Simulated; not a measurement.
# Grüneisen parameters and expansion of SnTe (Fm-3m), part 2 of 3

Aim: how the vibrations of SnTe shift with volume, and the expansion that follows.

DFT LDA, scalar-relativistic, plane waves, PAW; PAW set soft_1.

So far. Step 2 (Probe on a coarse mesh): The start is under -1.5 GPa at this level and looks like an insulator or semiconductor on this mesh. Step 4 (Tight relaxation): The residual pressure is -5.8e-5 GPa, small enough for phonons.

The database entry behind the starting cell differs from later determinations by our own check (about 0.3 % short), so it need not match the best structure at ambient conditions.

In doubt: the program warns that the response may not be converged on this k-mesh (steps 5, 7), which bears on dielectric and field responses.

### 5. Phonons, occupations Gaussian, smearing width 0.01 eV

Phonons at this volume give one point of F(V, T); meshes stay fixed along the series.

input.yaml reads:

```yaml
crystal:
  lattice:
    - [0.0, 3.1178452154, 3.1178452154]
    - [3.1178452154, 0.0, 3.1178452154]
    - [3.1178452154, 3.1178452154, 0.0]
  atoms:
    - { symbol: Sn, position: [0.0, 0.0, 0.0] }
    - { symbol: Te, position: [0.5, 0.5, 0.5] }
kpoints:
  mp_grid: { grid: [12, 12, 12] }
hamiltonian:
  xc: lda
  pseudopotentials: { kind: paw, paw: { folder: soft_1 }, xc_functional: pbe }
scf:
  occupations: { method: gaussian, width: 0.01 }
  lower_state_search: "off"
output:
  eigenvalues: true
phonons:
  method: dfpt
  qmesh: [4, 4, 4]
  temperatures: { t_max: 1000, t_step: 50 }
  qpath:
    path:
      - [[0.0, 0.0, 0.0], [0.5, 0.0, 0.5], [0.625, 0.25, 0.625]]
      - [[0.375, 0.375, 0.75], [0.0, 0.0, 0.0], [0.5, 0.5, 0.5], [0.5, 0.25, 0.75], [0.5, 0.0, 0.5]]
    npoints: 10
```

Launch:

```
$ dft run input.yaml --threads 8 --pin off --max-ram 16384MiB --backend cpu --events-out ev --progress --plain --runs-dir out
```

Numbers of over 12 decimals in the logs are rounded to 6 here.

Log:

```text
[...]
Crystal: 2 atoms, lattice volume = 60.617 Å³
Basis set: ecut = 420 eV, 1243 PW (Γ), exchange–correlation on 60×60×60 points (8 copies of the dense FFT grid, shifted against one another)
Bands: 19, of which v1, the nominal top of the filled ones, is band 15 counted from 1 (14 counted from 0)
Symmetry: 48 space group operations
k-points: 72 of 1728
[...]
SCF iter   1: F=—  HF=-12707.424188 eV  |F-HF|=—  |Δ(HF+E_count)|=         —  Δρ=1.07e-2  dr2=7.35e-2  ethr=3.10e-3  ⟨swp⟩=7.7  Hψ=8332  notcnv=0
[...]
SCF iter   8: F=-12707.410451 eV  HF=-12707.410451 eV  |F-HF|=7.28e-12  |Δ(HF+E_count)|=  1.82e-11  Δρ=9.53e-8  dr2=7.29e-12  ethr=1.00e-12  ⟨swp⟩=7.5  Hψ=7423  notcnv=0
SCF 1 converged in 8 iterations: F = -12707.410451 eV  dr2 = 7.29e-12
[...]
SCF iter   8: F=-12707.410451 eV  HF=-12707.410451 eV  |F-HF|=3.64e-12  |Δ(HF+E_count)|=  3.64e-12  Δρ=7.55e-9  dr2=2.57e-14  ethr=1.00e-12  ⟨swp⟩=1.1  Hψ=3114  notcnv=0
SCF 2 converged in 8 iterations: F = -12707.410451 eV  dr2 = 2.57e-14
k-points: 163 of 1728 (irreducible under 8 space group operations, time reversal used)
[...]
SCF iter   3: F=-12707.410451 eV  HF=-12707.410451 eV  |F-HF|=5.09e-11  |Δ(HF+E_count)|=  1.06e-10  Δρ=3.02e-7  dr2=4.46e-11  ethr=1.00e-12  ⟨swp⟩=6.9  Hψ=17784  notcnv=0
SCF 3 converged in 3 iterations: F = -12707.410451 eV  dr2 = 4.46e-11
NSCF: frozen V_eff on 163 k-points
[...]
DFPT response loops at Γ: preconditioner auto → Resta (q_TF=auto, 2.426 Å⁻¹)  ε∞=17.4 (no band partly filled); β = 1.00, the filter's whole step (`scf.mixing.beta` (0.50) is not read by the response loops at its default; to damp them type it under 1.00, their step now; it binds the ground state too); Broyden in place of MSR1
k-points: 349 of 4096 (irreducible under 8 space group operations, time reversal used)
[...]
SCF iter   5: F=-12707.410307 eV  HF=-12707.410307 eV  |F-HF|=7.28e-11  |Δ(HF+E_count)|=  6.18e-11  Δρ=2.78e-7  dr2=9.02e-11  ethr=1.00e-12  ⟨swp⟩=7.9  Hψ=34864  notcnv=0
SCF 4 converged in 5 iterations: F = -12707.410307 eV  dr2 = 9.02e-11
[...]
WARN: field response: the 16×16×16 k-mesh looks too coarse for the field response at k = (0.0000, 0.0000, -0.5000), direct gap 0.198 eV: take ε∞, Z* and everything formed from them as unconverged in the mesh. The response there varies over an interband length of 24.28 Å as this mesh's differences read it, which a coarse mesh reads short; the mesh's real-space period, 70.5 Å, is under 14 times that, 339.9 Å: inside a basis, on 14×14×14 points, no mesh in reach settles the response, and the basis was left for a k-mesh; the unit cell's calculation goes to no denser one, since its bounds end there (phonons.dielectric has them); [rest of the remark cut]
[...]
WARN: eigensolver did not converge in 4 slots of this pass, the one above among them; of largest residual over every band (k=6): 1 band(s) unlocked (lowest unlocked band 18, counted from 0; max residual 3.32e-5 eV among the unlocked bands, 3.32e-5 eV over every band); of lowest unlocked band (k=6): band 18
[...]
SCF converged after 8 iterations
Free energy (F): -12707.410451 eV
[...]
Internal energy: -12707.410451 eV  (E = F + TS)
E sigma→0 (E₀):  -12707.410451 eV
Fermi energy:    9.876847 eV
[...]
--- Band table (eV; the first three rows and the last of 72) ---
  k-point 0: bands = [... 11 lower, 5.1288, 7.6497, 7.6497, 7.6497, 13.2091, 13.2091, 13.2091, 14.6324]
  k-point 1: bands = [... 11 lower, 4.7537, 7.6601, 7.6601, 7.9243, 12.8618, 12.8618, 12.8751, 14.5520]
  k-point 2: bands = [... 11 lower, 3.9457, 7.6953, 7.6953, 8.4343, 12.1447, 12.1447, 12.1860, 14.5775]
  k-point 71: bands = [... 11 lower, 2.2951, 4.8490, 4.8490, 9.0360, 10.6562, 14.4889, 14.4889, 16.0013]
--- Phonons (Γ-DFPT): 2 representative perturbations + reference (Σ response iterations 6) ---
  ASR residual: 1.067e-4 → 0.000e0 eV/Å²; symmetrization residual: 1.160e-5 eV/Å²
  ASR residual per site (eV/Å²): 2.12e-5 1.07e-4
  Γ frequencies (cm⁻¹): 0.00 0.00 0.00 28.68 28.68 28.68
  Unit cell's response to a homogeneous field, on a k mesh of 16×16×16: 1 representative field direction (Σ response iterations 10)
  ε∞ (high-frequency dielectric tensor):
       93.980045     0.000000     0.000000
        0.000000    93.980045    -0.000000
        0.000000    -0.000000    93.980045
  ε⁰ (static dielectric tensor): not given — the deck does not say what the cell's rigid motions are, and on a molecule in a box or a wire the rigid rotations would enter the sum over the modes at Γ. For a crystal or a slab, whose only rigid motions are the translations, set phonons.rigid_motions: translations.
  Born effective charges Z* (e; rows j = field, columns β = displacement):
    site 0:
         8.37826    0.00000   -0.00000
        -0.00000    8.37826   -0.00000
         0.00000   -0.00000    8.37826
    site 1:
        -8.37826   -0.00000    0.00000
         0.00000   -8.37826    0.00000
        -0.00000    0.00000   -8.37826
  Z* charge neutrality: 1.194e-5 e pre-enforcement
  k-mesh period / interband length: 70.5 Å / 24.28 Å = 2.91 at k = (0.0000, 0.0000, -0.5000), direct gap 0.198 eV — UNDER 14: by this measure the k-mesh is too coarse for the response
  optical modes at Γ without the LO–TO term, one row a degenerate level:
      ω (cm⁻¹)  modes    IR ((D/Å)²/amu)
         28.68      3            79.0015
  optical modes at Γ + LO–TO along q̂ = [1.0000, 0.0000, 0.0000]:
      ω (cm⁻¹)  modes    IR ((D/Å)²/amu)
         28.68      2            52.6677
        103.35      1            26.3338
  optical modes at Γ + LO–TO along q̂ = [0.0000, 1.0000, 0.0000]:
      ω (cm⁻¹)  modes    IR ((D/Å)²/amu)
         28.68      2            52.6677
        103.35      1            26.3338
  optical modes at Γ + LO–TO along q̂ = [0.0000, 0.0000, 1.0000]:
      ω (cm⁻¹)  modes    IR ((D/Å)²/amu)
         28.68      2            52.6677
        103.35      1            26.3338
--- Phonons (arbitrary-q DFPT): 8 irreducible q on the 4×4×4 mesh ---
  q = [0.0000, 0.0000, 0.0000] (star 1, of the zone-centre solve; hermiticity 1.25e-4, symmetrization 1.68e-10): -0.00 0.00 0.00 28.68 28.68 28.68
  q = [0.0000, 0.0000, 0.2500] (star 8, 2 solved perturbations on 936 of 1728 k-point pairs; hermiticity 1.31e-6, symmetrization 8.50e-12): 50.66 50.66 67.53 101.82 101.82 135.43
[...]
q = [0.0000, 0.2500, 0.2500] (star 6, 4 solved perturbations in 1608 linear systems a pass and spin channel, the states on 510 of 1728 k-point pairs; hermiticity 8.33e-6, symmetrization 1.67e-12): 29.85 29.85 76.11 76.11 92.32 106.64
[...]
sum rule: each row above includes the acoustic sum rule's correction from the zone centre's row sums; it moved no ω² by more than (0.48 cm⁻¹)²
  mesh force constants: q→R imaginary residual 2.12e-18; ASR residual 1.067e-4 → 0.000e0 eV/Å²; symmetrization residual 2.220e-15 eV/Å²
  interpolated dispersion: 63 rows × 6 modes
  density of states and harmonic sums: on the 20×20×20 q-mesh, interpolated from the force constants of a 4×4×4 supercell (with the dipole–dipole term)
  largest difference from the sums on the solved wave vectors: F 9.24e-3 eV, S 1.32e-5 and C_V 4.00e-6 eV/K
  zero-point energy: 0.030402 eV/cell   skipped modes (ω ≤ 0): 3   left out of the sums: 6.25e-5 of the cell's modes: C_V's classical limit lies that fraction below 3 k_B per atom; for a crystal, a wire or a layer, F and S can be off by more, and a phonons.interpolated_qmesh denser along its periods is the remedy for the sampling
```

Elapsed: 4.3 min, on 8 threads of Arm Neoverse V1, shared host; peak memory 4.4 GiB.

Numbers from this step:

| Item | Value |
| --- | --- |
| Γ frequencies | 0, 0, 0, 28.68, 28.68, 28.68 cm⁻¹ (negative: imaginary) |
| lowest frequency on the path | 0 cm⁻¹ |
| zero-point energy | 0.03040 eV/cell |
| point group | m-3m |
| highest frequency | 138.8 cm⁻¹ |
| Debye temperature from the second moment | 159 K |

LO-TO term included. Phonon branches along the path, in cm⁻¹:

| point | branch 1 | branch 2 | branch 3 | branch 4 | branch 5 | branch 6 |
| --- | --- | --- | --- | --- | --- | --- |
| Γ | 0 | 0 | 0 | 29 | 29 | 103 |
| X | 35 | 35 | 48 | 81 | 81 | 84 |
| U | 53 | 54 | 68 | 83 | 95 | 115 |
| jump to K | 53 | 54 | 68 | 83 | 95 | 115 |
| Γ | 0 | 0 | 0 | 29 | 29 | 103 |
| L | 81 | 81 | 103 | 103 | 110 | 126 |
| W | 46 | 46 | 86 | 86 | 92 | 101 |
| X | 35 | 35 | 48 | 81 | 81 | 84 |

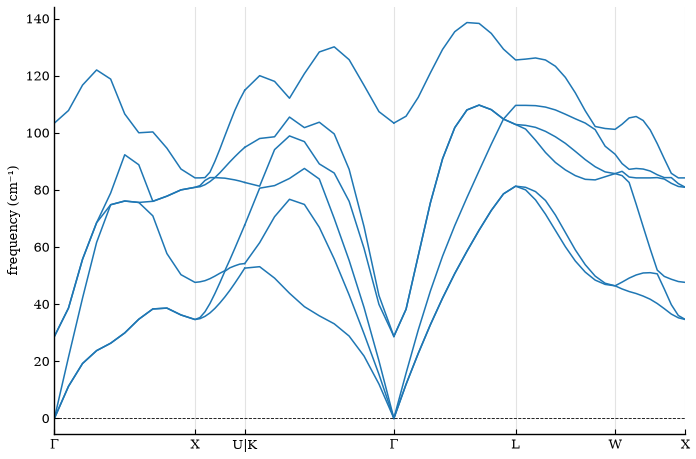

Phonon branches along the path.

The phonon density of states has structure finer than the step of the table below, so its rows give means over 10 cm⁻¹, whole bins alone (the curve runs from 1 to 139 cm⁻¹). Peaks (cm⁻¹: height): 51.0: 0.0819, 85.0: 0.113, 103.0: 0.117.

Tetrahedra on 20 20 20, mean over bins of 2 cm⁻¹. The phonon density of states by wavenumber; means over each step:

| wavenumber (cm⁻¹) | phonon density of states (1/cm⁻¹/cell) |
| --- | --- |
| 10 | 3.7e-4 |
| 20 | 0.00250 |
| 30 | 0.0116 |
| 40 | 0.0390 |
| 50 | 0.0724 |
| 60 | 0.0506 |
| 70 | 0.0473 |
| 80 | 0.0734 |
| 90 | 0.0954 |
| 100 | 0.0993 |
| 110 | 0.0492 |
| 120 | 0.0362 |
| 130 | 0.0212 |

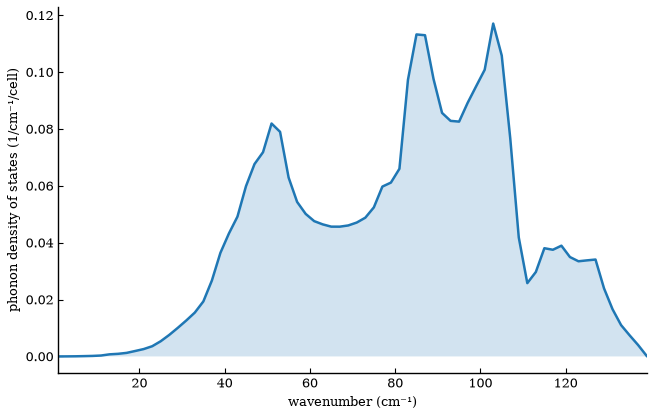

Phonon density of states against wavenumber.

Harmonic. Thermo, by row:

| T (K) | F_vib (meV/atom) | S (J/mol-atom/K) | C_V (J/mol-atom/K) |
| --- | --- | --- | --- |
| 0 | 15.2 | 0 | 0 |
| 50 | 13.38 | 10.37 | 15.99 |
| 100 | 4.29 | 23.86 | 22.07 |
| 150 | -10.63 | 33.16 | 23.6 |
| 200 | -29.67 | 40.04 | 24.17 |
| 250 | -51.87 | 45.47 | 24.44 |
| 300 | -76.63 | 49.94 | 24.59 |
| 350 | -103.5 | 53.73 | 24.69 |
| 400 | -132.2 | 57.03 | 24.75 |
| 450 | -162.6 | 59.95 | 24.79 |
| 500 | -194.3 | 62.57 | 24.82 |
| 550 | -227.4 | 64.93 | 24.84 |
| 600 | -261.6 | 67.09 | 24.85 |
| 650 | -296.9 | 69.08 | 24.87 |
| 700 | -333.1 | 70.93 | 24.88 |
| 750 | -370.4 | 72.64 | 24.89 |
| 800 | -408.4 | 74.25 | 24.89 |
| 850 | -447.3 | 75.76 | 24.9 |
| 900 | -486.9 | 77.18 | 24.9 |
| 950 | -527.3 | 78.53 | 24.91 |
| 1000 | -568.3 | 79.81 | 24.91 |

The modes has structure finer than the step of the table below, so its rows give means over 10 cm⁻¹, whole bins alone (the curve runs from -10 to 153 cm⁻¹). Peaks (cm⁻¹: height): Sn 51.5: 0.0543, 85.3: 0.0396, 118.1: 0.0255; Te 85.3: 0.0681, 102.7: 0.0881.

Phonopy on the run's constants, 15x15x15 mesh, Gaussian sigma 2.0 cm⁻¹. Table of modes by wavenumber; means over each step; values in 1/cm⁻¹/cell:

| wavenumber (cm⁻¹) | Sn | Te |
| --- | --- | --- |
| 0 | 4.1e-5 | 4.5e-5 |
| 10 | 2.5e-4 | 1.7e-4 |
| 20 | 0.00171 | 0.00107 |
| 30 | 0.00781 | 0.00448 |
| 40 | 0.0260 | 0.0139 |
| 50 | 0.0482 | 0.0215 |
| 60 | 0.0355 | 0.0160 |
| 70 | 0.0316 | 0.0150 |
| 80 | 0.0361 | 0.0389 |
| 90 | 0.0328 | 0.0609 |
| 100 | 0.0217 | 0.0760 |
| 110 | 0.0191 | 0.0325 |
| 120 | 0.0239 | 0.0115 |
| 130 | 0.0139 | 0.00712 |
| 140 | 0.00141 | 8.9e-4 |

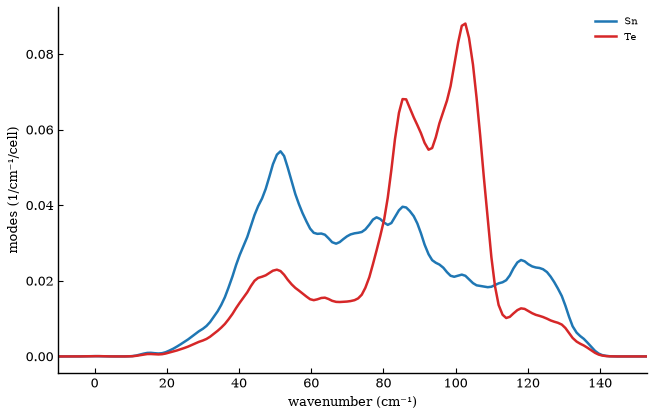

Modes against wavenumber.

Born charge (rows field, columns displacement) (e), principal values of the symmetric part by kind of site:

| atom | atoms with these values | low | middle | high | mean |
| --- | --- | --- | --- | --- | --- |
| Sn1 | 1 | 8.38 | 8.38 | 8.38 | 8.38 |
| Te2 | 1 | -8.38 | -8.38 | -8.38 | -8.38 |

In full for Sn1:

```
8.38 0.00 0.00
0.00 8.38 0.00
0.00 0.00 8.38
```

ε∞:

```
93.98  0.00  0.00
 0.00 93.98  0.00
 0.00  0.00 93.98
```

No LO-TO term. The modes at Γ (shares of kinetic energy by element, %):

| mode | frequency (cm⁻¹) | symmetry | Sn % | Te % |
| --- | --- | --- | --- | --- |
| 1 | 0.0 | T1u | 48 | 52 |
| 2 | 0.0 | T1u | 48 | 52 |
| 3 | 0.0 | T1u | 48 | 52 |
| 4 | 28.7 | T1u | 52 | 48 |
| 5 | 28.7 | T1u | 52 | 48 |
| 6 | 28.7 | T1u | 52 | 48 |

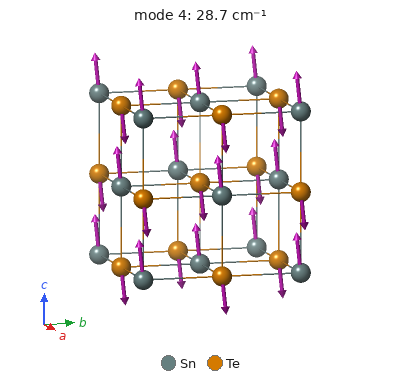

Displacement patterns of mode 4 at Γ; arrows are exaggerated. Some periodic images of atoms are drawn too.

No mode is imaginary beyond numerical noise at the solved wavevectors.

### 6. A cell at another volume, V/V0 1.015

Symmetry fixes every atom, so a single point at the scaled cell gives the energy and pressure of this member.

The cell differs from the one that the last finished run ended in (a 4.409 → 4.431 Å, b 4.409 → 4.431 Å, c 4.409 → 4.431 Å).

input.yaml, the sections that differ from step 5:

```yaml
crystal:
  lattice:
    - [0.0, 3.1333571385, 3.1333571385]
    - [3.1333571385, 0.0, 3.1333571385]
    - [3.1333571385, 3.1333571385, 0.0]
  atoms:
    - { symbol: Sn, position: [0.0, 0.0, 0.0] }
    - { symbol: Te, position: [0.5, 0.5, 0.5] }
output:
  forces: true
  stress: true
  eigenvalues: true
# kpoints, hamiltonian, scf: as in step 5
# phonons: removed
```

Log:

```text
[...]
Crystal: 2 atoms, lattice volume = 61.526 Å³
Basis set: ecut = 420 eV, 1243 PW (Γ)
Bands: 19, of which v1, the nominal top of the filled ones, is band 15 counted from 1 (14 counted from 0)
Symmetry: 48 space group operations
[...]
k-points: 72 of 1728
[...]
SCF iter   1: F=—  HF=-12707.423180 eV  |F-HF|=—  |Δ(HF+E_count)|=         —  Δρ=1.06e-2  dr2=7.59e-2  ethr=3.10e-3  ⟨swp⟩=7.7  Hψ=8273  notcnv=0
[...]
SCF iter   6: F=-12707.408351 eV  HF=-12707.408351 eV  |F-HF|=3.77e-8  |Δ(HF+E_count)|=   1.91e-7  Δρ=6.92e-6  dr2=2.45e-8  ethr=3.33e-10  ⟨swp⟩=6.6  Hψ=6764  notcnv=0
SCF 1 converged in 6 iterations: F = -12707.408351 eV  dr2 = 2.45e-8
[...]
SCF converged after 6 iterations
Free energy (F): -12707.408351 eV
[...]
Internal energy: -12707.408351 eV  (E = F + TS)
E sigma→0 (E₀):  -12707.408351 eV
Fermi energy:    9.631783 eV
[...]
--- Stress (GPa, compression-positive) ---
       -0.728748       0.000000      -0.000000
       -0.000000      -0.728748      -0.000000
        0.000000       0.000000      -0.728748
  P = ⅓ Tr σ = -0.7287 GPa (-7.287 kbar)
--- Band table (eV; the first three rows and the last of 72) ---
  k-point 0: bands = [... 11 lower, 4.8366, 7.4592, 7.4592, 7.4592, 12.9453, 12.9453, 12.9453, 14.4256]
  k-point 1: bands = [... 11 lower, 4.4847, 7.4696, 7.4696, 7.7138, 12.6070, 12.6070, 12.6168, 14.3461]
  k-point 2: bands = [... 11 lower, 3.7121, 7.5046, 7.5046, 8.1991, 11.9044, 11.9044, 11.9346, 14.3694]
  k-point 71: bands = [... 11 lower, 2.1144, 4.7125, 4.7125, 8.8034, 10.4239, 14.2532, 14.2532, 15.7019]
```

The job ended after 1.4 s (8 threads; peak memory 0.42 GiB).

Numbers from this step:

* pressure: -0.7287 GPa
* gap on the k-mesh: 0.1544 eV
* volume per atom: 30.76 Å³/atom

The run ends at a pressure of -0.73 GPa.

### 7. Phonons, occupations Gaussian, smearing width 0.01 eV (run 2)

Phonons at this volume give one point of F(V, T); meshes stay fixed along the series.

Edit input.yaml of step 6 so:

```diff
@@ -17,4 +17,11 @@
 output:
-  forces: true
-  stress: true
   eigenvalues: true
+phonons:
+  method: dfpt
+  qmesh: [4, 4, 4]
+  temperatures: { t_max: 1000, t_step: 50 }
+  qpath:
+    path:
+      - [[0.0, 0.0, 0.0], [0.5, 0.0, 0.5], [0.625, 0.25, 0.625]]
+      - [[0.375, 0.375, 0.75], [0.0, 0.0, 0.0], [0.5, 0.5, 0.5], [0.5, 0.25, 0.75], [0.5, 0.0, 0.5]]
+    npoints: 10
```

Log:

```text
[...]
Crystal: 2 atoms, lattice volume = 61.526 Å³
Basis set: ecut = 420 eV, 1243 PW (Γ), exchange–correlation on 60×60×60 points (8 copies of the dense FFT grid, shifted against one another)
Bands: 19, of which v1, the nominal top of the filled ones, is band 15 counted from 1 (14 counted from 0)
Symmetry: 48 space group operations
k-points: 72 of 1728
[...]
optical modes at Γ + LO–TO along q̂ = [0.0000, 1.0000, 0.0000]:
      ω (cm⁻¹)  modes    IR ((D/Å)²/amu)
          8.02      2            53.0029
         98.29      1            26.5015
  optical modes at Γ + LO–TO along q̂ = [0.0000, 0.0000, 1.0000]:
      ω (cm⁻¹)  modes    IR ((D/Å)²/amu)
          8.02      2            53.0029
         98.29      1            26.5015
--- Phonons (arbitrary-q DFPT): 8 irreducible q on the 4×4×4 mesh ---
[...]
interpolated dispersion: 63 rows × 6 modes
[...]
[key lines of the parts left out:]
SCF converged after 8 iterations
Free energy (F): -12707.408352 eV
Fermi energy:    9.631740 eV
```

It took 4.3 min on 8 threads; peak memory 4.4 GiB.

No mode is imaginary beyond numerical noise at the solved wavevectors.

### 8. Single point at a scaled cell, V/V0 0.985

Symmetry fixes every atom, so a single point at the scaled cell gives the energy and pressure of this member.

The cell differs from the one that the last finished run ended in (a 4.431 → 4.387 Å, b 4.431 → 4.387 Å, c 4.431 → 4.387 Å).

input.yaml, the sections that differ from step 7:

```yaml
crystal:
  lattice:
    - [0.0, 3.1021773871, 3.1021773871]
    - [3.1021773871, 0.0, 3.1021773871]
    - [3.1021773871, 3.1021773871, 0.0]
  atoms:
    - { symbol: Sn, position: [0.0, 0.0, 0.0] }
    - { symbol: Te, position: [0.5, 0.5, 0.5] }
output:
  forces: true
  stress: true
  eigenvalues: true
# kpoints, hamiltonian, scf: as in step 7
# phonons: removed
```

Log:

```text
[...]
Crystal: 2 atoms, lattice volume = 59.708 Å³
Basis set: ecut = 420 eV, 1211 PW (Γ)
Bands: 19, of which v1, the nominal top of the filled ones, is band 15 counted from 1 (14 counted from 0)
Symmetry: 48 space group operations
[...]
k-points: 72 of 1728
[...]
--- Band table (eV; the first three rows and the last of 72) ---
  k-point 0: bands = [... 11 lower, 5.4307, 7.8462, 7.8462, 7.8462, 13.4804, 13.4804, 13.4804, 14.8454]
  k-point 1: bands = [... 11 lower, 5.0301, 7.8566, 7.8566, 8.1429, 13.1234, 13.1234, 13.1403, 14.7641]
  k-point 2: bands = [... 11 lower, 4.1852, 7.8920, 7.8920, 8.6786, 12.3918, 12.3918, 12.4444, 14.7919]
  k-point 71: bands = [... 11 lower, 2.4804, 4.9897, 4.9897, 9.2761, 10.8955, 14.7284, 14.7284, 16.3124]
[key lines of the parts left out:]
SCF converged after 6 iterations
Free energy (F): -12707.408234 eV
Fermi energy:    10.129415 eV
P = ⅓ Tr σ = 0.7911 GPa (7.911 kbar)
```

The job ended after 0.76 s (8 threads; peak memory 0.42 GiB; 4.3 s of CPU time).

The run ends at a pressure of 0.79 GPa.

(Part 2 of 3 ends here.)

[Logs are printed without paths, hosts, clocks, repeated set-up lines and the standing remarks that a program may print on its own settings, such as how far it seeks lower states.]

[Hosts, paths, dates, database ids (printed as entryN), source tags and the programs' standing remarks are cut or masked in the printed files.]

[A step with changed settings may run another functional than the one named; its input shows which.]

[Pressures of single members of a volume series are the stress at the run's cutoff; with an incomplete basis they can lie off −dE/dV of the same runs, and they are not shown converged.]
